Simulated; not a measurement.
# TlIr: a trial structure relaxed, part 3 of 4

Where does this trial cell of TlIr go when cell and atoms are let free?

DFT PBE, scalar-relativistic, plane waves, PAW. The steps go on from the part before.

## 4. Another rough relaxation

The end of the coarse run is made exact in the group found at a tolerance of 0.06 Å and reduced to its primitive cell.

input.yaml

```yaml
crystal:
  lattice:
    - [3.1415382851, 0.0, 0.0]
    - [0.0, 3.1415382851, 0.0]
    - [0.0, 0.0, 3.7386047136]
  atoms:
    - { symbol: Tl, position: [0.0, 0.0, 0.0] }
    - { symbol: Ir, position: [0.5, 0.5, 0.5] }
basis:
  ecutwfc: 420
kpoints:
  mp_grid: { grid: [6, 6, 6] }
hamiltonian:
  xc: pbe
scf:
  occupations: { method: gaussian, width: 0.1 }
  lower_state_search: "off"
output:
  forces: true
  stress: true
  eigenvalues: true
relax:
  adjacent_minimum: "off"
  f_tol: 0.04
  max_steps: 70
  cell: { stress_tol: 0.4 }
```

Command:

```bash
dft run input.yaml --threads 1 --pin off --max-ram 2560MiB --backend cpu --events-out ev --progress --plain --runs-dir out
```

Log (excerpt; [...] marks lines left out):

```text
Warning: RAYON_NUM_THREADS=1 ignored (pool sized by the plan → 1); use --threads N
[...]
Pseudopotentials: kind: paw
Pseudopotential: Tl, paw, valence charge 13, recommended cutoff 420 eV (normal), Tl.paw
Pseudopotential: Ir, paw, valence charge 17, recommended cutoff 420 eV (normal), Ir.paw
Functional definition: PBE
[...]
Crystal: 2 atoms, lattice volume = 36.897 Å³
[...]
--- Relaxed structure (1 steps of the walk, 1 accepted, 1 SCFs on fresh bases) ---
  F+E_penalty+E_count = -23378.21746837 eV   max|allowed force component| = 1.578e-29 eV/Å   (the final SCF, on the basis selected at the relaxed cell)
  cell:  # Å, volume = 36.8973 Å³
    - [3.1415382851, 0.0, 0.0]
    - [0.0, 3.1415382851, 0.0]
    - [0.0, 0.0, 3.7386047136]
  atoms:
    - { symbol: Tl, position: [0.0, 0.0, 0.0] }
    - { symbol: Ir, position: [0.5, 0.5, 0.5] }
```

It took 4.6 s on 1 thread of Intel Xeon Platinum 8259CL at 2.50GHz (Skylake/Cascade Lake), shared host; peak memory 0.39 GiB.

Step by step:

| step | E - E(step 1) (eV/cell) | largest force component (eV/Å) | pressure (GPa) | volume (Å³) |
| --- | --- | --- | --- | --- |
| 1 | 0.0000 | 0.0000 | 0.07 | 36.90 |
| 2 | 0.0000 | 0.0000 | 0.07 | 36.90 |

Step 1 is the start. Step 2 repeats the geometry before it on a plane-wave basis chosen anew for that cell, so its energy need not be comparable with the rows above.

|  | before | after | change |
| --- | --- | --- | --- |
| a (Å) | 3.142 | 3.142 | 0.0 % |
| b (Å) | 3.142 | 3.142 | 0.0 % |
| c (Å) | 3.739 | 3.739 | 0.0 % |
| volume (Å³/atom) | 18.45 | 18.45 | 0.0 % |
| shortest distance (Å) | 2.903 | 2.903 | 0.0 % |
| space group (0.01 Å) | P4/mmm | P4/mmm | same |

Forces and stress were held to the start's 16 operations: a distortion of lower symmetry was not tested.

## 5. Spin check on a coarse mesh

Changes to input.yaml since step 4:

```diff
@@ -7,3 +7,3 @@
     - { symbol: Tl, position: [0.0, 0.0, 0.0] }
-    - { symbol: Ir, position: [0.5, 0.5, 0.5] }
+    - { symbol: Ir, position: [0.5, 0.5, 0.5], spin: 1.0 }
 basis:
@@ -21,6 +21,4 @@
   eigenvalues: true
-relax:
-  adjacent_minimum: "off"
-  f_tol: 0.04
-  max_steps: 70
-  cell: { stress_tol: 0.4 }
+  populations: true
+magnetization:
+  spin_polarized: true
```

Command:

```bash
dft run input.yaml --threads 1 --pin off --max-ram 2560MiB --backend cpu --events-out ev --progress --plain --runs-dir out
```

Log (excerpt; [...] marks lines left out):

```text
[...]
SCF converged after 13 iterations
Magnetization: -0.0000 μB (15.0000 up, 15.0000 down)
Absolute magnetization: 0.0000 μB (∫|ρ↑−ρ↓|, with the PAW one-centre terms)
Spin contamination: 0.0000 ħ² per cell (⟨S²⟩ above its minimum at these occupations)
Per-site moments (μB) at R_I (Å): [(-3.2337430614517544e-8, 1.197595039272013), (-6.184494652189547e-7, 1.197595039272013)]
Free energy (F): -23378.217468 eV
[...]
  P = ⅓ Tr σ = 0.0747 GPa (0.747 kbar)
--- Band table (eV; the first three rows and the last of 80) ---
  k-point 0 ↑: bands = ["-73.3709", "-30.2802", "-30.2802", "-30.2783", "5.6274", "5.8753", "6.5919", "6.5919", "6.7690", "6.8336", "14.7617", "15.0769", "17.2473", "17.2473", "17.6505", "19.4024", "23.6758", "23.7901", "23.7901", "31.1552"]
[...]
--- Löwdin populations: 2 sites ---
  site symbol       q [e]    m [muB]
     0     Tl     13.2039     0.0000
     1     Ir     16.6864    -0.0000
  spilling = 0.003657 (of n_electrons = 30.000000)
```

It took 7.2 s on 1 thread of Intel Xeon Platinum 8259CL at 2.50GHz (Skylake/Cascade Lake), shared host; peak memory 0.38 GiB.

Site by site:

```tsv
atom	Löwdin electrons
Tl1	13.20
Ir2	16.69
```

The same cell is solved with trial moments on Ir. The largest site moment that stays is 0.00 μB and the cell's total 0.00 μB. The workflow keeps spin only above 0.25 μB on a site, so the next run goes without spin.

## 6. Final relaxation

The end of the coarse run is made exact in the group found at a tolerance of 0.06 Å and reduced to its primitive cell.

input.yaml

```yaml
crystal:
  lattice:
    - [3.1415382851, 0.0, 0.0]
    - [0.0, 3.1415382851, 0.0]
    - [0.0, 0.0, 3.7386047136]
  atoms:
    - { symbol: Tl, position: [0.0, 0.0, 0.0] }
    - { symbol: Ir, position: [0.5, 0.5, 0.5] }
basis:
  ecutwfc: 420
kpoints:
  mp_grid: { grid: [18, 18, 16] }
hamiltonian:
  xc: pbe
scf:
  occupations: { method: gaussian, width: 0.1 }
output:
  forces: true
  stress: true
  eigenvalues: true
  write_density: true
  write_potential: true
  elf: true
  volumetric_format: npy
relax:
  adjacent_minimum: "off"
  f_tol: 0.01
  max_steps: 80
  cell: { stress_tol: 0.05 }
```

Command:

```bash
dft run input.yaml --threads 1 --pin off --max-ram 2560MiB --backend cpu --events-out ev --progress --plain --runs-dir out
```

Log:

```text
Warning: RAYON_NUM_THREADS=1 ignored (pool sized by the plan → 1); use --threads N
Engine: dft, x86_64-unknown-linux-gnu
Pseudopotentials: kind: paw
Pseudopotential: Tl, paw, valence charge 13, recommended cutoff 420 eV (normal), Tl.paw
Pseudopotential: Ir, paw, valence charge 17, recommended cutoff 420 eV (normal), Ir.paw
Functional definition: PBE
  parameter kappa = 0.804
  parameter beta = 0.06672455060314922
  exchange = pbe_x(kappa = kappa, mu = beta*pi^2/3)
  correlation = pbe_c(beta = beta)
Crystal: 2 atoms, lattice volume = 36.897 Å³
Basis set: ecut = 420 eV, 717 PW (Γ), exchange–correlation on 48×48×50 points (8 copies of the dense FFT grid, shifted against one another)
Bands: 19, of which v1, the nominal top of the filled ones, is band 15 counted from 1 (14 counted from 0)
Symmetry: 16 space group operations
Space group: P4/mmm (ITA 123), of the structure as read, at distance tolerance 3.3e-5 Å
k-points: 495 of 5184
Non-local potential: Tl, projectors of the file, l = 0: 2, l = 1: 2, l = 2: 2, l = 3: 1
Non-local potential: Ir, projectors of the file, l = 0: 3, l = 1: 2, l = 2: 2, l = 3: 1
PAW form: soft (Blöchl's): semilocal exchange-correlation on the pseudo side does not see the compensation charge
PAW one-centre angular grid: Tl, 590 points (default); XC on 64 Gauss nodes
PAW one-centre angular grid: Ir, 590 points (default); XC on 64 Gauss nodes
Initial density: superposition of atomic densities (neutral atoms: chi_scale 0, normalization atom), corrected by the library's trained network
Initial wavefunctions: pseudopotential atomic-orbital guess
Functional: x = pbe(κ = 0.804, μ = 0.2195149727645171), c = pbe(β = 0.06672455060314922)
SCF iter   1: F=—  HF=-23378.209361 eV  |F-HF|=—  |Δ(HF+E_count)|=         —  Δρ=2.32e-3  dr2=8.42e-4  ethr=1.77e-3  ⟨swp⟩=4.8  Hψ=38562  notcnv=0
preconditioner: auto → Kerker (q_TF=auto, 2.636 Å⁻¹)  [metal: Δε(μ)=0.015 eV  Ē_g=11.824 eV  σ=0.100 eV  W_gap=0.08  n_scr=14 (ndim 8)  ℏωp=28.7 eV  f_vac=0.000  D(μ)=0.78/eV (n_scr^D=2)]
SCF iter   2: F=—  HF=-23378.210937 eV  |F-HF|=—  |Δ(HF+E_count)|=   1.58e-3  Δρ=1.26e-3  dr2=2.08e-4  ethr=2.81e-6  ⟨swp⟩=2.5  Hψ=19933  notcnv=0
SCF iter   3: F=—  HF=-23378.211117 eV  |F-HF|=—  |Δ(HF+E_count)|=   1.80e-4  Δρ=2.91e-4  dr2=2.65e-5  ethr=6.95e-7  ⟨swp⟩=2.1  Hψ=13855  notcnv=0
SCF iter   4: F=—  HF=-23378.211126 eV  |F-HF|=—  |Δ(HF+E_count)|=   9.49e-6  Δρ=7.92e-5  dr2=1.69e-6  ethr=8.83e-8  ⟨swp⟩=2.0  Hψ=11525  notcnv=0
SCF iter   5: F=—  HF=-23378.211126 eV  |F-HF|=—  |Δ(HF+E_count)|=   9.46e-8  Δρ=1.84e-5  dr2=1.30e-7  ethr=5.64e-9  ⟨swp⟩=2.4  Hψ=12126  notcnv=0
SCF iter   6: F=-23378.211126 eV  HF=-23378.211126 eV  |F-HF|=5.40e-9  |Δ(HF+E_count)|=   7.45e-9  Δρ=5.71e-6  dr2=1.48e-8  ethr=3.33e-10  ⟨swp⟩=7.1  Hψ=49921  notcnv=0
SCF 1 converged in 6 iterations: F = -23378.211126 eV  dr2 = 1.48e-8
relax step   1: F+E_penalty+E_count = -23378.21112622 eV  Δ(F+E_penalty+E_count) = +0.000e0 eV  max|allowed force component| = 2.919e-29 eV/Å  Δτ_max = 0.0000 Å  P = -0.065 GPa  Ω = 36.897 Å³  (6 SCF iters, dr2 threshold 1.00e-7 eV, accepted)
Crystal: 2 atoms, lattice volume = 36.861 Å³
Basis set: ecut = 420 eV, 709 PW (Γ), exchange–correlation on 48×48×50 points (8 copies of the dense FFT grid, shifted against one another)
Initial density: handed on by an earlier stage of this run
Initial wavefunctions: those handed on with the density
iter 1 solved again at ethr=1.52e-7 eV; its pass at ethr=3.10e-3 eV (dr2=4.55e-5 eV) is discarded
SCF iter   1: F=—  HF=-23378.211638 eV  |F-HF|=—  |Δ(HF+E_count)|=         —  Δρ=5.80e-4  dr2=4.29e-5  ethr=1.52e-7  ⟨swp⟩=2.4  Hψ=58091  notcnv=0
preconditioner: auto → Kerker (q_TF=auto, 2.636 Å⁻¹)  [metal: Δε(μ)=0.016 eV  Ē_g=11.822 eV  σ=0.100 eV  W_gap=0.09  n_scr=14 (ndim 8)  ℏωp=28.7 eV  f_vac=0.000  D(μ)=0.77/eV (n_scr^D=2)]
SCF iter   2: F=—  HF=-23378.211645 eV  |F-HF|=—  |Δ(HF+E_count)|=   7.07e-6  Δρ=3.15e-4  dr2=1.19e-5  ethr=1.43e-7  ⟨swp⟩=1.0  Hψ=9405  notcnv=0
SCF iter   3: F=—  HF=-23378.211645 eV  |F-HF|=—  |Δ(HF+E_count)|=   6.54e-7  Δρ=5.16e-5  dr2=9.51e-7  ethr=3.96e-8  ⟨swp⟩=1.0  Hψ=9405  notcnv=0
SCF iter   4: F=-23378.211645 eV  HF=-23378.211645 eV  |F-HF|=2.99e-8  |Δ(HF+E_count)|=   9.87e-9  Δρ=1.69e-5  dr2=1.01e-7  ethr=6.67e-10  ⟨swp⟩=7.4  Hψ=53450  notcnv=0
SCF 2 converged in 4 iterations: F = -23378.211645 eV  dr2 = 1.01e-7
relax step   2: F+E_penalty+E_count = -23378.21164528 eV  Δ(F+E_penalty+E_count) = -5.191e-4 eV  max|allowed force component| = 3.155e-30 eV/Å  Δτ_max = 0.0000 Å  P = +0.084 GPa  Ω = 36.861 Å³  energy of the carried Pulay correction = +1.379e-5 eV  (4 SCF iters, dr2 threshold 2.00e-7 eV, accepted)
Crystal: 2 atoms, lattice volume = 36.925 Å³
iter 1 solved again at ethr=3.88e-8 eV; its pass at ethr=3.10e-3 eV (dr2=1.16e-5 eV) is discarded
SCF iter   1: F=—  HF=-23378.211596 eV  |F-HF|=—  |Δ(HF+E_count)|=         —  Δρ=1.37e-4  dr2=3.66e-6  ethr=3.88e-8  ⟨swp⟩=3.1  Hψ=53133  notcnv=0
preconditioner: auto → Kerker (q_TF=auto, 2.635 Å⁻¹)  [metal: Δε(μ)=0.019 eV  Ē_g=11.809 eV  σ=0.100 eV  W_gap=0.11  n_scr=14 (ndim 8)  ℏωp=28.7 eV  f_vac=0.000  D(μ)=0.77/eV (n_scr^D=2)]
SCF iter   2: F=—  HF=-23378.211604 eV  |F-HF|=—  |Δ(HF+E_count)|=   8.49e-6  Δρ=8.20e-5  dr2=1.39e-6  ethr=1.22e-8  ⟨swp⟩=1.0  Hψ=9405  notcnv=0
SCF iter   3: F=—  HF=-23378.211604 eV  |F-HF|=—  |Δ(HF+E_count)|=   1.24e-7  Δρ=9.92e-6  dr2=6.22e-8  ethr=4.62e-9  ⟨swp⟩=1.8  Hψ=11290  notcnv=0
SCF iter   4: F=-23378.211604 eV  HF=-23378.211604 eV  |F-HF|=4.52e-9  |Δ(HF+E_count)|=   1.10e-8  Δρ=4.41e-6  dr2=8.56e-9  ethr=1.02e-10  ⟨swp⟩=6.8  Hψ=47920  notcnv=0
SCF 3 converged in 4 iterations: F = -23378.211604 eV  dr2 = 8.56e-9
relax step   3: F+E_penalty+E_count = -23378.21160395 eV  Δ(F+E_penalty+E_count) = +4.133e-5 eV  max|allowed force component| = 3.353e-30 eV/Å  Δτ_max = 0.0000 Å  P = -0.172 GPa  Ω = 36.925 Å³  energy of the carried Pulay correction = -1.819e-5 eV  (4 SCF iters, dr2 threshold 3.07e-8 eV, rejected (line search))
Crystal: 2 atoms, lattice volume = 36.882 Å³
iter 1 solved again at ethr=8.42e-9 eV; its pass at ethr=3.10e-3 eV (dr2=2.52e-6 eV) is discarded
SCF iter   1: F=—  HF=-23378.211640 eV  |F-HF|=—  |Δ(HF+E_count)|=         —  Δρ=7.02e-5  dr2=1.39e-6  ethr=8.42e-9  ⟨swp⟩=3.1  Hψ=53040  notcnv=0
preconditioner: auto → Kerker (q_TF=auto, 2.636 Å⁻¹)  [metal: Δε(μ)=0.021 eV  Ē_g=11.817 eV  σ=0.100 eV  W_gap=0.12  n_scr=14 (ndim 8)  ℏωp=28.7 eV  f_vac=0.000  D(μ)=0.77/eV (n_scr^D=2)]
SCF iter   2: F=—  HF=-23378.211649 eV  |F-HF|=—  |Δ(HF+E_count)|=   8.48e-6  Δρ=4.28e-5  dr2=4.69e-7  ethr=4.64e-9  ⟨swp⟩=1.0  Hψ=9405  notcnv=0
SCF iter   3: F=—  HF=-23378.211649 eV  |F-HF|=—  |Δ(HF+E_count)|=   1.06e-7  Δρ=6.45e-6  dr2=2.89e-8  ethr=1.56e-9  ⟨swp⟩=1.9  Hψ=12149  notcnv=0
SCF iter   4: F=—  HF=-23378.211649 eV  |F-HF|=—  |Δ(HF+E_count)|=   6.26e-9  Δρ=2.46e-6  dr2=1.76e-9  ethr=9.62e-11  ⟨swp⟩=2.2  Hψ=12908  notcnv=0
SCF iter   5: F=—  HF=-23378.211649 eV  |F-HF|=—  |Δ(HF+E_count)|=  3.24e-10  Δρ=4.98e-7  dr2=8.22e-11  ethr=5.87e-12  ⟨swp⟩=2.0  Hψ=14685  notcnv=0
SCF iter   6: F=-23378.211649 eV  HF=-23378.211649 eV  |F-HF|=0.00e0  |Δ(HF+E_count)|=    0.00e0  Δρ=1.65e-7  dr2=1.06e-11  ethr=1.00e-12  ⟨swp⟩=5.0  Hψ=39155  notcnv=0
SCF 4 converged in 6 iterations: F = -23378.211649 eV  dr2 = 1.06e-11
relax step   4: F+E_penalty+E_count = -23378.21164880 eV  Δ(F+E_penalty+E_count) = -3.521e-6 eV  max|allowed force component| = 3.550e-30 eV/Å  Δτ_max = 0.0000 Å  P = +0.002 GPa  Ω = 36.882 Å³  energy of the carried Pulay correction = +3.328e-6 eV  (6 SCF iters, accepted)
Initial wavefunctions: pseudopotential atomic-orbital guess (no wavefunctions were taken with the density)
iter 1 solved again at ethr=2.86e-8 eV; its pass at ethr=3.10e-3 eV (dr2=8.59e-6 eV) is discarded
SCF iter   1: F=—  HF=-23378.211630 eV  |F-HF|=—  |Δ(HF+E_count)|=         —  Δρ=6.51e-5  dr2=4.56e-8  ethr=2.86e-8  ⟨swp⟩=3.0  Hψ=65430  notcnv=0
preconditioner: auto → Kerker (q_TF=auto, 2.636 Å⁻¹)  [metal: Δε(μ)=0.021 eV  Ē_g=11.818 eV  σ=0.100 eV  W_gap=0.12  n_scr=14 (ndim 8)  ℏωp=28.7 eV  f_vac=0.000  D(μ)=0.77/eV (n_scr^D=2)]
SCF iter   2: F=—  HF=-23378.211642 eV  |F-HF|=—  |Δ(HF+E_count)|=   1.22e-5  Δρ=3.31e-5  dr2=1.15e-8  ethr=1.52e-10  ⟨swp⟩=2.5  Hψ=15639  notcnv=0
SCF iter   3: F=—  HF=-23378.211643 eV  |F-HF|=—  |Δ(HF+E_count)|=   1.22e-6  Δρ=7.08e-7  dr2=4.65e-11  ethr=3.85e-11  ⟨swp⟩=2.6  Hψ=14384  notcnv=0
SCF iter   4: F=-23378.211643 eV  HF=-23378.211643 eV  |F-HF|=3.64e-12  |Δ(HF+E_count)|=  2.07e-10  Δρ=1.56e-7  dr2=4.97e-12  ethr=1.00e-12  ⟨swp⟩=5.5  Hψ=42855  notcnv=0
SCF 5 converged in 4 iterations: F = -23378.211643 eV  dr2 = 4.97e-12
relax step   5: F+E_penalty+E_count = -23378.21164302 eV  Δ(F+E_penalty+E_count) = +5.781e-6 eV  max|allowed force component| = 1.321e-29 eV/Å  Δτ_max = 0.0000 Å  P = +0.002 GPa  Ω = 36.882 Å³  stress off target by 8.63e-3 GPa  SCF on the basis re-selected at this cell (its energy is not comparable with the rows above)  (4 SCF iters)
basis re-selected at this cell: Δ(F+E_penalty+E_count) = +5.781e-6 eV, ΔP = -0.000 GPa vs the last step (what re-selecting the basis moved, of the pressure what is left beyond the Pulay correction that the steps carried, after the strain that the cell walked since its last selection, with what the two solves' SCF thresholds leave and, on support functions, any second-order correction that the steps lacked; it is no measure of the basis error at this ecutwfc). This SCF's stress stands 8.63e-3 GPa from its target on what of the cell is left free (relax.cell.stress_tol is 5.00e-2 GPa) and its largest allowed force component is 1.32e-29 eV/Å (relax.f_tol is 1.00e-2 eV/Å): within both
SCF converged after 4 iterations
Free energy (F): -23378.211643 eV
Harris-Foulkes:  -23378.211643 eV  (|F-HF|=3.64e-12)
Internal energy: -23378.207793 eV  (E = F + TS)
E sigma→0 (E₀):  -23378.209718 eV
Entropy (-TS):   -0.003850 eV (-1.925 meV/atom)
Fermi energy:    17.858851 eV
--- Per-component energies (eV) ---
  E_band       = -87.008605
  E_kinetic    = 964.614274
  E_local      = -2046.639102  (includes V_loc(G=0)·N_el)
  E_nonlocal   = 391.419213
  E_hartree    = 779.226975
  E_xc         = -496.673868
  E_vxc        = -440.153500  (∫ρ·V_xc dr)
  E_paw        = -19394.173851  (= ΣΔE_a)
  E_vpaw       = -514.703619  (= ΣTr[D̂ρ^β])
  E_aug_tail   = 0.000100  (compensation charges beyond the density's cutoff)
  E_ewald      = -3575.981533
  E_smearing   = -0.003850  (= −TS)
  E_closure    = -0.000000  (closes the sum)
  Σ components = -23378.211643   (vs F -23378.211643, Δ=0.00e0)
--- Forces (eV/Å), atoms counted from 1 ---
  atom   1  Tl    -0.00000000    -0.00000000     0.00000000
  atom   2  Ir     0.00000000     0.00000000     0.00000000
  max |Σ_I F_I| component: 2.41e-29 eV/Å
--- Stress (GPa, compression-positive) ---
        0.007402       0.000000       0.000000
        0.000000       0.007402       0.000000
        0.000000       0.000000      -0.008626
  P = ⅓ Tr σ = 0.0021 GPa (0.021 kbar)
--- Band table (eV; the first three rows and the last of 495) ---
  k-point 0: bands = ["-73.3751", "-30.2904", "-30.2904", "-30.2751", "5.6632", "5.8996", "6.6065", "6.6065", "6.7797", "6.8391", "14.7733", "15.0978", "17.2443", "17.2443", "17.6157", "19.5605", "23.7012", "23.7012", "23.7917"]
  k-point 1: bands = ["-73.3751", "-30.2904", "-30.2904", "-30.2756", "5.6663", "5.9087", "6.6064", "6.6064", "6.7810", "6.8954", "14.7631", "15.0530", "17.1901", "17.1901", "17.6102", "19.1936", "23.8326", "23.8326", "24.2708"]
  k-point 2: bands = ["-73.3751", "-30.2904", "-30.2904", "-30.2770", "5.6751", "5.9349", "6.6061", "6.6061", "6.7846", "7.0637", "14.7343", "14.8920", "17.0434", "17.0434", "17.5944", "18.4401", "24.2103", "24.2103", "25.3776"]
  k-point 494: bands = ["-73.3701", "-30.3654", "-30.3654", "-30.2718", "5.9322", "6.1662", "6.1662", "6.9411", "7.1997", "13.4819", "13.6228", "13.6228", "15.9699", "17.4354", "18.4996", "22.1500", "22.5301", "22.5301", "22.9996"]
--- Relaxed structure (4 steps of the walk, 3 accepted, 1 SCFs on fresh bases) ---
  F+E_penalty+E_count = -23378.21164302 eV   max|allowed force component| = 1.321e-29 eV/Å   (the final SCF, on the basis selected at the relaxed cell)
  cell:  # Å, volume = 36.8817 Å³
    - [3.152202335692194, 1.0222896132399586e-34, 0.0]
    - [1.0222896132399586e-34, 3.152202335692194, 0.0]
    - [0.0, 0.0, 3.711783821988191]
  atoms:
    - { symbol: Tl, position: [-7.184216612235077e-37, -2.4695744604558083e-37, 0.0] }
    - { symbol: Ir, position: [0.5, 0.5, 0.49999999999999994] }
```

It took 2.1 min on 1 thread of Intel Xeon Platinum 8259CL at 2.50GHz (Skylake/Cascade Lake), shared host; peak memory 0.65 GiB.

Step by step:

| step | energy from step 1 (eV/cell) | largest force component (eV/Å) | pressure (GPa) | volume (Å³) |
| --- | --- | --- | --- | --- |
| 1 | 0.0000 | 0.0000 | -0.06 | 36.90 |
| 2 | -0.0005 | 0.0000 | 0.08 | 36.86 |
| 3 | -0.0005 | 0.0000 | -0.17 | 36.92 |
| 4 | -0.0005 | 0.0000 | 0.00 | 36.88 |
| 5 | -0.0005 | 0.0000 | 0.00 | 36.88 |

Step 1 is the start. Step 5 repeats the geometry before it on a plane-wave basis chosen anew for that cell, so its energy need not be comparable with the rows above. Step 3 was tried and not accepted.

|  | before | after | change |
| --- | --- | --- | --- |
| a (Å) | 3.142 | 3.152 | +0.3 % |
| b (Å) | 3.142 | 3.152 | +0.3 % |
| c (Å) | 3.739 | 3.712 | -0.7 % |
| volume (Å³/atom) | 18.45 | 18.44 | 0.0 % |
| shortest distance (Å) | 2.903 | 2.900 | -0.1 % |
| space group (0.01 Å) | P4/mmm | P4/mmm | same |

The run keeps the 16 symmetry operations of the start, so it could not have lowered the symmetry.

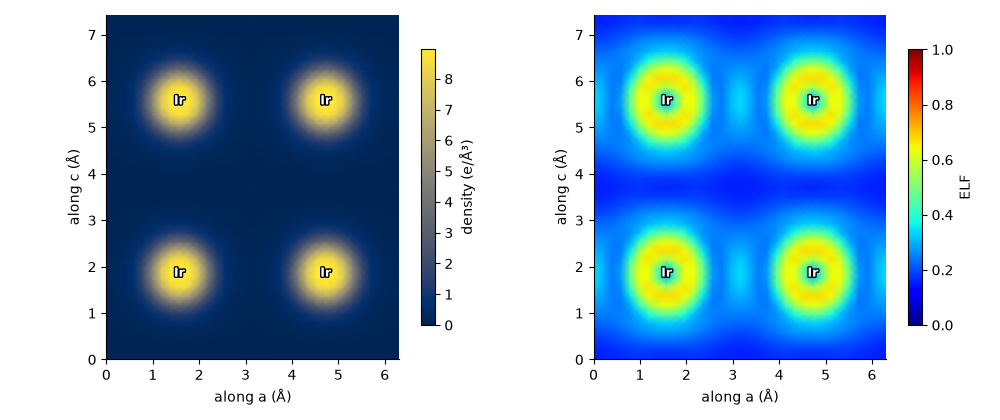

Density (left) and ELF (right) in a lattice plane of the grid's cell (edges 3.15 and 3.71 Å, at 0.500 of the third edge), which holds Ir. Only atoms in the plane are labelled. Both are smooth fields of the valence electrons: close to the nuclei they are not physical.

## 7. Changing settings: pseudopotentials.kind paw, pseudopotentials.source jth, occupations.method methfessel_paxton, occupations.width 0.025

Changes to input.yaml since step 6:

```diff
@@ -14,12 +14,9 @@
   xc: pbe
+  pseudopotentials: { kind: paw, source: jth }
 scf:
-  occupations: { method: gaussian, width: 0.1 }
+  occupations: { method: methfessel_paxton, width: 0.025 }
 output:
   forces: true
+  eigenvalues: true
   stress: true
-  eigenvalues: true
-  write_density: true
-  write_potential: true
-  elf: true
-  volumetric_format: npy
 relax:
```

Command:

```bash
dft run input.yaml --threads 1 --pin off --max-ram 2560MiB --backend cpu --events-out ev --progress --plain --runs-dir out
```

Log (excerpt; [...] marks lines left out):

```text
Warning: basis.ecutwfc = 420 eV is below the records' recommended 1800 eV, and the density's cutoff is lower with it unless basis.ecutrho_ratio is high enough to keep the records' density cutoff: compare with a run at a higher cutoff
Warning: <dir> the checks of this Tl dataset prove no rule for summing its radial tables, as where they were carried onto another mesh than they were made on, and Gregory's rule is taken, under which a leading mesh point left out moves its sums only by what lay on the interval it spanned. [...]
Warning: <dir> the checks of this Ir dataset prove no rule for summing its radial tables, as where they were carried onto another mesh than they were made on, and Gregory's rule is taken, under which a leading mesh point left out moves its sums only by what lay on the interval it spanned. [...]
Warning: RAYON_NUM_THREADS=1 ignored (pool sized by the plan → 1); use --threads N
[...]
        0.000000      -0.023947       0.000000
        0.000000       0.000000       0.036676
  P = ⅓ Tr σ = -0.0037 GPa (-0.037 kbar)
--- Band table (eV; the first three rows and the last of 495) ---
  k-point 0: bands = ["-31.0371", "-31.0371", "-31.0153", "4.9885", "5.2222", "5.9411", "5.9411", "6.1104", "6.1322", "14.0916", "14.4234", "16.5664", "16.5664", "16.9300", "18.8900", "23.0034", "23.0034", "23.1134"]
[...]
--- Relaxed structure (4 steps of the walk, 4 accepted, 1 SCFs on fresh bases) ---
  F+E_penalty+E_count = -22542.65497943 eV   max|allowed force component| = 1.381e-29 eV/Å   (the final SCF, on the basis selected at the relaxed cell)
  cell:  # Å, volume = 36.8239 Å³
    - [3.1521636654711944, 1.5902282872621577e-34, 0.0]
    - [1.363052817653278e-34, 3.1521636654711944, 0.0]
    - [0.0, 0.0, 3.7060603566314887]
  atoms:
    - { symbol: Tl, position: [3.831582193192042e-36, 8.381586047607592e-37, 0.0] }
    - { symbol: Ir, position: [0.5000000000000001, 0.5000000000000001, 0.5] }
```

Wall time 2.1 min (1 thread of Intel Xeon Platinum 8259CL at 2.50GHz (Skylake/Cascade Lake), shared host); peak memory 0.6 GiB.

```tsv
run	ending	energy change	pressure (GPa)	gap (eV)	force (eV/Å)	cycles	time
step 6	converged	-	0.0	0.00	0.00	-	2.1 min
variant	converged	not comparable	0.0	0.00	0.00	23	2.1 min
```

Total energies don't compare across a change of potentials; the final volume goes from 36.88 to 36.82 Å³. The smearing changed too. The cutoff is far under what these potentials recommend, so these values carry a basis error that can be large.

[end of part 3 of 4]
